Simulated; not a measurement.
# CH4N (quartet): correlated methods under varied settings at distance C1–H5 along a hydrogen transfer = 1.381 Å

What do other methods and options give for CH4N (quartet) at this geometry, and how long do they take?

Method: the settings change from run to run; program: unnamed code, Gaussian basis.

7 further runs of the same task are left out: 1 for a mislabelled method, 5 that didn't finish, 1 set aside as unsound or not needed.

### 1 The system

The geometry derives from fragments relaxed apart (PBE0/def2-TZVP) and kept rigid, so it is no stationary point. A hydrogen atom is moved between rigid fragments.

6 atoms, charge 0, spin multiplicity 4.

Atoms are counted from 1 here; the program's logs count them from 0.

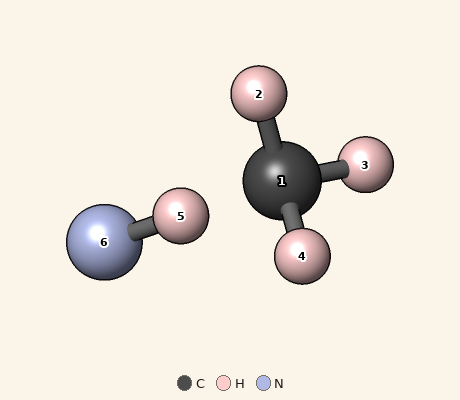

The geometry (carbon dark grey, hydrogen pink, nitrogen light blue); atoms are numbered from 1 in the order of the file.

Coordinates:

```xyz
6
charge 0, multiplicity 4
C    -1.1383    0.0000    0.0000
H    -1.5015    1.0273    0.0000
H    -1.5015   -0.5137    0.8897
H    -1.5015   -0.5137   -0.8897
H     0.2427    0.0000    0.0000
N     1.2827    0.0000    0.0000
```

### 2 BCCD on UHF/cc-pVDZ

in.yaml reads:

```yaml
crystal:
  periodic: [false, false, false]
  atoms:
    - {symbol: C, position_ang: [-1.138265, 0.000000, 0.000000]}
    - {symbol: H, position_ang: [-1.501471, 1.027301, 0.000000]}
    - {symbol: H, position_ang: [-1.501471, -0.513650, 0.889668]}
    - {symbol: H, position_ang: [-1.501471, -0.513650, -0.889669]}
    - {symbol: H, position_ang: [0.242735, 0.000000, 0.000000]}
    - {symbol: N, position_ang: [1.282735, 0.000000, 0.000000]}
basis:
  gaussian: {orbitals: cc-pVDZ}
magnetization: {spin_polarized: true, initial_magnetization: 3}
correlation: {method: bccd, electrons: valence}
scf: {lower_state_search: off}
```

The run is started by

```
$ dft run in.yaml --threads 1 --pin off --events-out ev --progress --plain --max-ram 2393MiB
```

Log, shortened:

```text
Functional definition: HF
  name "HF"
  cite "Fock, Z. Phys. 61, 126 (1930) doi:10.1007/BF01340294"
  parent pbe
[...]
442 factors; integrals over basis functions are off by at most 1.1e-3 eV
[...]
mean field -2571.35305888 eV, -94.4954819882 hartree, gradient 3.9e-6 eV, S^2 3.782170; 0 other end points of the search recorded, 0 dependent functions left out
2 core orbitals not correlated: weight in the atoms' cores, before any rotation towards them, 1.000 or more for the frozen orbitals, at most 0.000 for the correlated occupied ones
reference -2571.35305888 eV, -94.4954819882 hartree; 8, 5 occupied and 38, 41 virtual orbitals, 442 factors
second order -6.68222437 eV of doubles, -0.00000000 eV of singles
cycle   1  -7.50531677 eV  change   -8.2e-1 eV  update   6.2e-2
[...]
cycle  10  -7.79194029 eV  change    8.9e-6 eV  update   1.0e-5
Total energy: -2579.14499917 eV, -94.7818305123 hartree
Checks for a lower state left out: stability, starts, cluster_reference, orbital_swaps, neighbouring_geometries, increment
```

Run time: 1 s. Hardware: 1 thread of Arm Neoverse V2, shared host.

From the report: ⟨S²⟩ of the determinant 3.782 (pure quartet: 3.75); correlation -7.7919 eV; largest double amplitude 0.05.

### 3 CASCI(3,4)/6-31G

Edit in.yaml of step 2 so:

```diff
@@ -10,5 +10,5 @@
 basis:
-  gaussian: {orbitals: cc-pVDZ}
-magnetization: {spin_polarized: true, initial_magnetization: 3}
-correlation: {method: bccd, electrons: valence}
-scf: {lower_state_search: off}
+  gaussian: {orbitals: 6-31G}
+magnetization: {spin_polarized: false, initial_magnetization: 3}
+correlation: {active_space: {window: {electrons: 3, orbitals: 4}, fixed_orbitals: true}}
+output: {forces: true}
```

Same command.

Log, shortened:

```text
Functional definition: HF
  name "HF"
  cite "Fock, Z. Phys. 61, 126 (1930) doi:10.1007/BF01340294"
  parent pbe
[...]
387 factors; integrals over basis functions are off by at most 2.2e-4 eV
[...]
mean field -2569.94231913 eV, -94.4436382587 hartree, gradient 2.0e-6 eV, S^2 3.750000; 0 other end points of the search recorded, 0 dependent functions left out
reference -2569.94231913 eV, -94.4436382587 hartree; 10, 7 occupied and 16, 19 virtual orbitals, 387 factors
state -2569.94231913 eV, -94.4436382587 hartree
[...]
Total energy: -2569.94231913 eV, -94.4436382587 hartree
Atom 0 at    -1.138265     0.000000     0.000000 Å, force    -3.711249     0.000017    -0.000000 eV/Å
Atom 1 at    -1.501471     1.027301     0.000000 Å, force     0.644277    -0.090248    -0.000000 eV/Å
Atom 2 at    -1.501471    -0.513650     0.889668 Å, force     0.644271     0.045115    -0.078146 eV/Å
Atom 3 at    -1.501471    -0.513650    -0.889669 Å, force     0.644271     0.045115     0.078146 eV/Å
Atom 4 at     0.242735     0.000000     0.000000 Å, force    -2.082448    -0.000000     0.000000 eV/Å
Atom 5 at     1.282735     0.000000     0.000000 Å, force     3.860877     0.000000    -0.000000 eV/Å
Dipole moment:    -0.461715    -0.000000     0.000000 e Å
```

Run time: 0.21 s. Hardware: 1 thread of Arm Neoverse V2, shared host.

From the report: 3 determinants; active occupations 1.00, 1.00, 1.00, 0.00. With so small a space the active step adds no correlation: the energy is the mean field's.

### 4 HF/def2-mTZVP

Edit in.yaml of step 3 so:

```diff
@@ -10,5 +10,5 @@
 basis:
-  gaussian: {orbitals: 6-31G}
+  gaussian: {orbitals: def2-mTZVP}
 magnetization: {spin_polarized: false, initial_magnetization: 3}
-correlation: {active_space: {window: {electrons: 3, orbitals: 4}, fixed_orbitals: true}}
-output: {forces: true}
+hamiltonian: {xc: hf}
+output: {orbitals: {seedname: orbitals}}
```

Same command.

Log:

```text
Functional definition: HF
  name "HF"
  cite "Fock, Z. Phys. 61, 126 (1930) doi:10.1007/BF01340294"
  parent pbe
  exchange = exact_x
  correlation = 0
474 factors; integrals over basis functions are off by at most 1.1e-3 eV
mean field evaluation 1: about -2569.6274 eV, gradient 2.0e1 eV
mean field evaluation 2: about -2569.7058 eV, gradient 2.0e1 eV
mean field evaluation 4: about -2571.3403 eV, gradient 2.2e0 eV
mean field evaluation 8: about -2571.3958 eV, gradient 4.3e-1 eV
mean field evaluation 16: about -2571.4011 eV, gradient 2.5e-5 eV
mean field -2571.40106667 eV, -94.4972462419 hartree, gradient 2.5e-5 eV, S^2 3.750000; 0 other end points of the search recorded, 0 dependent functions left out
reference -2571.40106667 eV, -94.4972462419 hartree; 10, 7 occupied and 40, 43 virtual orbitals, 474 factors
Total energy: -2571.40106667 eV, -94.4972462419 hartree
```

It took 0.24 s on 1 thread of Arm Neoverse V2, shared host.

### 5 BCCD on ROHF/cc-pVDZ

Edit in.yaml of step 4 so:

```diff
@@ -10,5 +10,5 @@
 basis:
-  gaussian: {orbitals: def2-mTZVP}
+  gaussian: {orbitals: cc-pVDZ}
 magnetization: {spin_polarized: false, initial_magnetization: 3}
-hamiltonian: {xc: hf}
-output: {orbitals: {seedname: orbitals}}
+correlation: {method: bccd, electrons: outside_noble_gas}
+accuracy: high
```

Same command.

Log, shortened:

```text
Functional definition: HF
  name "HF"
  cite "Fock, Z. Phys. 61, 126 (1930) doi:10.1007/BF01340294"
  parent pbe
[...]
1064 factors; integrals over basis functions are off by at most 3.4e-9 eV
[...]
mean field -2570.95424811 eV, -94.4808259627 hartree, gradient 2.8e-8 eV, S^2 3.750000; 0 other end points of the search recorded, 0 dependent functions left out
[...]
2 core orbitals not correlated: weight in the atoms' cores, before any rotation towards them, 1.000 or more for the frozen orbitals, at most 0.000 for the correlated occupied ones
reference -2570.95424811 eV, -94.4808259627 hartree; 8, 5 occupied and 38, 41 virtual orbitals, 1064 factors
second order -6.90343949 eV of doubles, -0.22572957 eV of singles
cycle   1  -7.93272046 eV  change   -8.0e-1 eV  update   6.2e-2
[...]
cycle  22  -8.18899634 eV  change   6.8e-10 eV  update  8.4e-10
Total energy: -2579.14324445 eV, -94.7817660274 hartree
```

It took 3.3 s on 1 thread of Arm Neoverse V2, shared host; peak memory 0.26 GiB.

From the report: correlation -8.1890 eV; largest double amplitude 0.05.

### 6 All runs side by side

Where basis and cores are those of an earlier UCCSDT(Q)/cc-pVDZ run (-2579.3466 eV), and the state is the same kind, the miss against it is given.

```tsv
level	correlated	functions	energy (eV)	from UCCSDT(Q) (meV)	time
BCCD on UHF/cc-pVDZ	valence	48	-2579.1450	201.6	1 s
CASCI(3,4)/6-31G		26	-2569.9423		0.21 s
HF/def2-mTZVP		50	-2571.4011		0.24 s
BCCD on ROHF/cc-pVDZ	outside noble gas	48	-2579.1432	203.3	3.3 s
```

### 7 Summary of results

```
quantity                        value
    runs                            4
quickest     CASCI(3,4)/6-31G, 0.21 s
 slowest  BCCD on ROHF/cc-pVDZ, 3.3 s
```

In words: Total energies in different bases, with other cores or another treatment of relativity can't be set against each other. BCCD on ROHF/cc-pVDZ took 16 times as long as CASCI(3,4)/6-31G; the jobs differ in more than the method. Among the correlated runs with a miss given, it spans +202 to +203 meV.
